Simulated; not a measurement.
# I_O (−1) in a 72-atom cell of ZnO (P6_3mc), part 2 of 2

One charge state (−1) of a substitutional impurity in ZnO (P6_3mc), run in a cell of 72 host atoms with 1 O taken out and 1 I put in.

Plane-wave PAW DFT, r2SCAN; relaxation and single points of a defect supercell at fixed charge in a uniform background.

So far: The starting structure; Relaxation, r2SCAN.

**2. Relaxation, r2SCAN (continued)**

Level of this step: plane-wave PAW DFT, r2SCAN; relaxation of all atoms of a defect supercell at fixed charge in a uniform background; PAW set soft_1.

Relaxation path:

```
step  energy less that of the first step (eV)  largest force component (eV/Å)
   1                                   0.0000                         15.6317
   2                                  -7.8601                          6.3625
   3                                 -11.4344                          2.7324
   4                                 -12.6648                          0.8392
   5                                 -12.8378                          0.1290
   6                                 -12.8210                          0.3655
   7                                 -12.8505                          0.0810
   8                                 -12.8514                          0.0361
   9                                 -12.8510                          0.0123
  10                                 -12.8515                          0.0104
```

Relaxation steps 6, 9 were tried and not accepted.

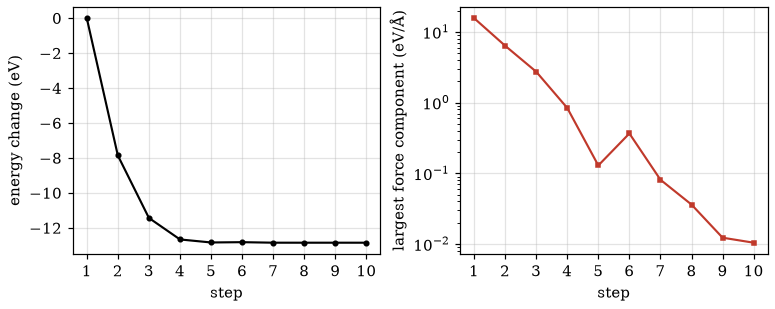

Energy and largest force along the relaxation.

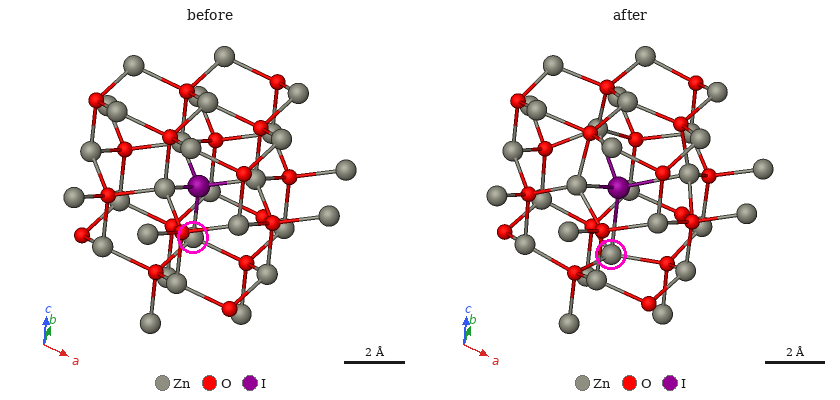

Before and after: the atoms that start within 5 Å of the centre. Zn33, which moves most, is ringed if it is among them.

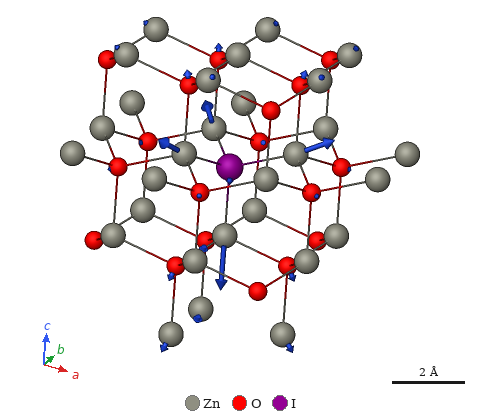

Displacements in the relaxation from the typed sites near the centre, exaggerated, the mean shift taken out; the longest in the cell stands for 0.77 Å.

The atoms that moved most (Å, from the sites as typed, ahead of the random displacement, the mean shift of all atoms taken out):

```
atom      dx      dy      dz  length
Zn33  -0.001  -0.003  -0.770   0.770
Zn62   0.431   0.249   0.250   0.557
Zn38  -0.427   0.246   0.244   0.549
Zn30  -0.001  -0.490   0.247   0.549
Zn58   0.088   0.048  -0.145   0.177
Zn26   0.002  -0.103  -0.143   0.176
Zn34  -0.082   0.046  -0.146   0.174
 O32  -0.005  -0.038   0.152   0.157
```

The largest force component ends at 0.0104 eV/Å, within the tolerance of 0.02 eV/Å. The energy fell by 12.85 eV, counted from the randomly displaced start.

Neighbours of I35 at the end:

```
atom  distance (Å)
Zn62         2.558
Zn30         2.559
Zn38         2.563
Zn33         2.634
 O60         3.265
 O28         3.271
 O36         3.273
 O67         3.285
 O59         3.285
 O27         3.287
 O43         3.288
  O3         3.291
 O11         3.293
```

**3. Levels and charges at this geometry**

The relaxed structure is kept and the sampling changed to a 2×2×2 shifted mesh. This run also reports how far each state near the gap is spread.

The sampling is now a 2×2×2 shifted mesh.

Contents of qm1.point/input.yaml:

```yaml
crystal:
  checkpoint: "../qm1.relax.run"
  host: checkpoint
total_charge: -1
basis:
  ecutwfc: 500
  xc_grid: 2
hamiltonian:
  xc: r2scan
  pseudopotentials: { kind: paw, paw: { folder: soft_1 } }
kpoints:
  mp_grid: { grid: [2, 2, 2], shift: [0.5, 0.5, 0.5] }
scf:
  occupations: { method: fermi_dirac, width: 0.01 }
  max_iter: 60
output:
  forces: true
  eigenvalues: true
  charged_corrections:
    epsilon: [5.3, 5.3, 5.34]
    static_epsilon: [10.07, 10.07, 10.93]
    defect_position: [0.555556, 0.444444, 0.439946]
  eigenstates: { localisation: true }
  populations: true
  band_densities: [{ bands: [v1, v1] }, { bands: [c1, c1] }]
  write_density: true
  write_potential: true
  volumetric_format: npy
checkpoint:
  read: "../qm1.relax.run"
  write: "../qm1.point.run"
  compress: false
  write_wavefunctions: false
  write_every: 100000
```

Started as:

```console
dft run input.yaml --threads 8 --pin off --max-ram 15073MiB --backend cpu --events-out ev --progress --plain --runs-dir out
```

Numbers of over 12 decimals in the logs are rounded to 6 here.

The log of the run:

```text
[...]
crystal.checkpoint: the structure is that of <dir>, a `relax` run, at its step 10: its result, under r2scan at a charge of -1 e; 72 atoms read, 0 with a starting moment; crystal.structure_sha256 for this input is
[...]
Crystal: 72 atoms, lattice volume = 850.248 Å³
Basis set: ecut = 500 eV, 21561 PW (Γ), exchange–correlation on 144×144×160 points (8 copies of the dense FFT grid, shifted against one another)
Bands: 402, of which v1, the nominal top of the filled ones, is band 330 counted from 1 (329 counted from 0)
Symmetry: 1 space group operations
[...]
k-points: 4 of 8 (time reversal used)
[...]
Stability of the state it starts from, as read at its close in the unpolarized treatment: not read negative (Ritz values of 1 − χ₀K, real part plus size of imaginary part, from 0.94 to 1.1, by its mixing steps under no symmetry)
[...]
SCF iter   7: F=-147164.623713 eV  HF=-147164.623713 eV  |F-HF|=2.44e-8  |Δ(HF+E_count)|=   5.70e-8  Δρ=3.73e-6  dr2=9.76e-8  dr2_τ=6.61e-9  ethr=1.52e-11  ⟨swp⟩=14.0  Hψ=14170  notcnv=0
SCF 1 converged in 7 iterations: F = -147164.623713 eV  dr2 = 9.76e-8
[...]
SCF converged after 7 iterations
Free energy (F): -147164.623713 eV
[...]
Internal energy: -147164.623713 eV  (E = F + TS)
E sigma→0 (E₀):  -147164.623713 eV
Fermi energy:    10.346160 eV
[...]
--- Forces (eV/Å), atoms counted from 1 ---
  atom   1  Zn    -0.01123509     0.01559950     0.00341613
  atom   2  Zn     0.00404385    -0.01010683     0.01270802
  atom   3  O     -0.00282998    -0.01490176     0.01489068
  [... 7 atoms left out ...]
  atom  11  O     -0.00108331     0.03839897     0.01931986
  [... 15 atoms left out ...]
  atom  27  O     -0.03490690    -0.01507892     0.00937771
  [... 2 atoms left out ...]
  atom  30  Zn     0.02103831     0.01050495     0.01181249
  [... 2 atoms left out ...]
  atom  33  Zn    -0.00205685     0.00840828    -0.00402411
  [... 1 atom left out ...]
  atom  35  I     -0.02677347    -0.00374966    -0.01189697
  [... 1 atom left out ...]
  atom  37  Zn     0.00255150     0.00376486     0.01110083
  atom  38  Zn     0.02396873    -0.01016506     0.00229927
  [... 20 atoms left out ...]
  atom  59  O     -0.00445782     0.02628152     0.00900116
  [... 2 atoms left out ...]
  atom  62  Zn     0.00100850    -0.01930946     0.00613029
  [... 10 atoms left out ...]
  max |Σ_I F_I| component: 1.92e-2 eV/Å
[...]
F Makov-Payne    = n/a  (the rows are of the electrons' constant alone; dft place-levels tells what screens the charge)
[...]
--- Band table (eV) ---
[...]
[... further k-points left out ...]
--- Löwdin populations: 72 sites ---
  site symbol       q [e]
     0     Zn     10.5401
     1     Zn     10.5422
     2      O      7.3241
  [... 7 atoms left out ...]
    10      O      7.3245
  [... 15 atoms left out ...]
    26      O      7.3248
  [... 2 atoms left out ...]
    29     Zn     10.6031
  [... 2 atoms left out ...]
    32     Zn     10.5739
  [... 1 atom left out ...]
    34      I     17.4914
  [... 1 atom left out ...]
    36     Zn     10.5610
    37     Zn     10.6061
  [... 20 atoms left out ...]
    58      O      7.3247
  [... 2 atoms left out ...]
    61     Zn     10.6032
  [... 10 atoms left out ...]
  spilling = 0.009245 (of n_electrons = 660.000000)
--- Band densities, each state counted as filled ---
  window                                       electrons  max residual (eV)  cut levels
  bands: [v1, v1]                               2.000000             1.8e-9           0
  bands: [c1, c1]                               2.000000             2.1e-4           0
```

The job ended after 1.9 min (8 threads of Arm Neoverse V2, shared host; peak memory 7.7 GiB).

Under r2SCAN at a 2×2×2 shifted mesh the largest force component on this structure is 0.04 eV/Å.

States next to the filling edge at the first k-point, on the run's own zero (eigenstates.tsv). The participation number counts the atoms that a state is spread over, of 72; bands count from 0.

```
spin  band  energy (eV)  occupation  participation  largest share on  share
both   324        6.937        2.00           48.3               O12   0.04
both   325        6.974        2.00           54.2               O11   0.04
both   326        6.981        2.00           50.7               I35   0.05
both   327        7.104        2.00           59.4               O60   0.03
both   328        7.180        2.00           59.9               O52   0.03
both   329        9.960        2.00           69.2               O19   0.02
both   330       10.769        0.00           57.4              Zn30   0.03
both   331       10.894        0.00           57.9              Zn37   0.03
both   332       11.150        0.00           66.2               O23   0.02
both   333       11.710        0.00           58.0               O52   0.03
both   334       11.821        0.00           56.8              Zn38   0.03
```

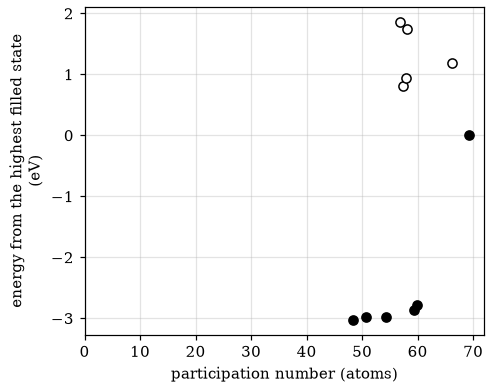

States next to the filling edge at the first k-point: energy against spread. Filled marks are occupied, open marks empty.

Under r2SCAN at the first k-point of a 2×2×2 shifted mesh, the highest filled state is spread over 69 of 72 atoms, and the lowest empty one, 0.81 eV above it, is spread over 57 of 72 atoms.

Valence electrons by atom (Löwdin), nearest atoms first, with the excess over far atoms of the same element, which can also hold differences between inequivalent host sites (the log counts sites from 0):

```
atom  distance from the centre (Å)  electrons  excess
 I35                          0.12     17.491       -
Zn30                          2.51     10.603   0.051
Zn62                          2.52     10.603   0.051
Zn38                          2.52     10.606   0.054
Zn33                          2.75     10.574   0.022
Zn37                          3.27     10.561   0.009
 O27                          3.28      7.325  -0.004
  O3                          3.28      7.324  -0.005
```

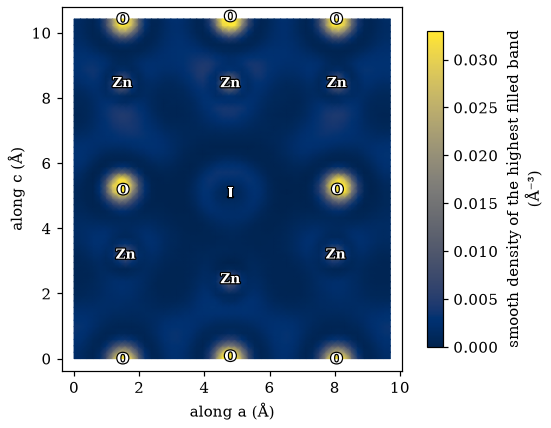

Smooth density of the highest filled band in the ac plane at fractional y = 0.444, through the centre, with atoms of Zn and O and I within 0.45 Å of it.

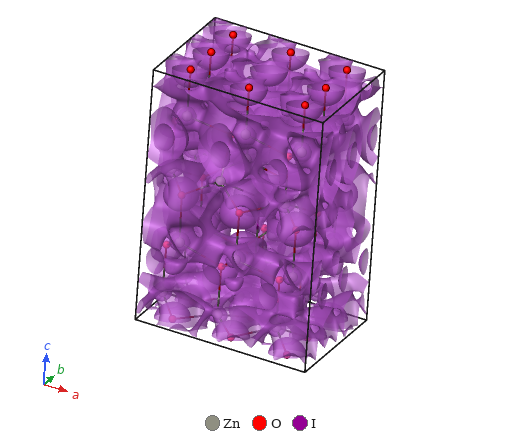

Surface of smooth density of the highest filled band = 0.002 Å⁻³, which holds about 70 % of the integral of its size.

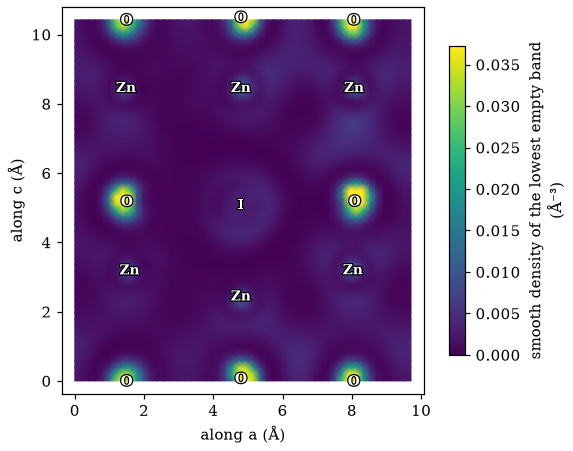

Smooth density of the lowest empty band in the ac plane at fractional y = 0.444, through the centre, with atoms of Zn and O and I within 0.45 Å of it.

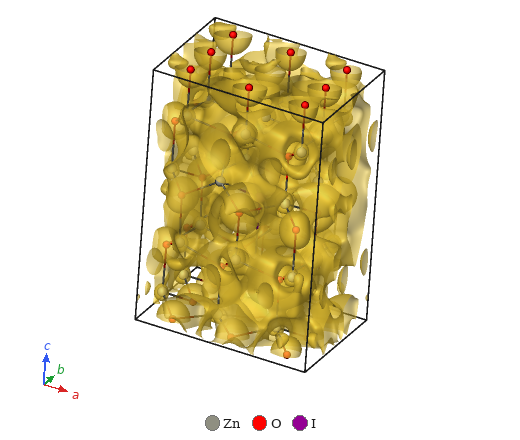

Surface of smooth density of the lowest empty band = 0.0021 Å⁻³, which holds about 70 % of the integral of its size.

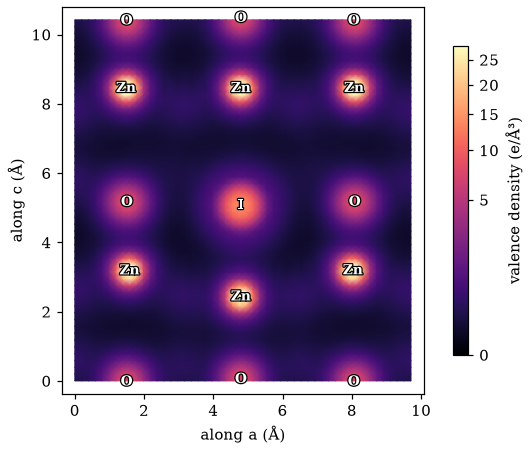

Valence density in the ac plane at fractional y = 0.444, through the centre, with atoms of Zn and O and I within 0.45 Å of it. It is the smooth field of the valence electrons, not physical close to the nuclei. The colour scale is stretched toward low values.

**4. What came out**

| Quantity | Value |
| --- | --- |
| charge | −1 |
| total moment | none, the run has no spin polarisation |
| energy gained in the first finished relaxation of this state as set up | 12.85 eV, from the randomly displaced start |
| largest displacement from the ideal sites | 0.77 Å |
| neighbours of I35 | Zn 2.56, Zn 2.56, Zn 2.56, Zn 2.63, O 3.26, O 3.27, O 3.27, O 3.28, O 3.28, O 3.29, O 3.29, O 3.29, O 3.29 Å |
| move of I35 off its site | 0.11 Å |
| highest filled state at the first k-point | spread over 69 of 72 atoms |
| lowest empty state at the first k-point | 0.81 eV above it, spread over 57 of 72 atoms |

At charge −1 the cell relaxes by 12.85 eV from its start (a figure that depends in part on that start) in its first finished relaxation; after the last one (r2SCAN) atoms stand up to 0.77 Å from the ideal sites; at the first k-point the highest filled state is spread over 69 of 72 atoms and the lowest empty one lies 0.81 eV above it. The energy fell by 12.851 eV from the randomly displaced start; against the sites as typed, Zn33 ends farthest off, by 0.77 Å, once the mean shift is taken out. Limits: r2SCAN makes the gap too small and tends to spread out bound carriers; spin–orbit coupling, which can matter with heavy atoms, is left out.

[Logs are printed without paths, hosts, clocks, repeated set-up lines and the standing remarks that a program may print on its own settings, such as how far it seeks lower states.]

[Hosts, paths, dates, database ids (printed as entryN), source tags and the programs' standing remarks are cut or masked in the printed files.]

[A defect's name tells the site on which it was built; relaxed atoms can leave that site.]

[For some hosts the program warned that the k-mesh of the response run may be too coarse for force constants and the static dielectric constant; such warnings are not shown here.]
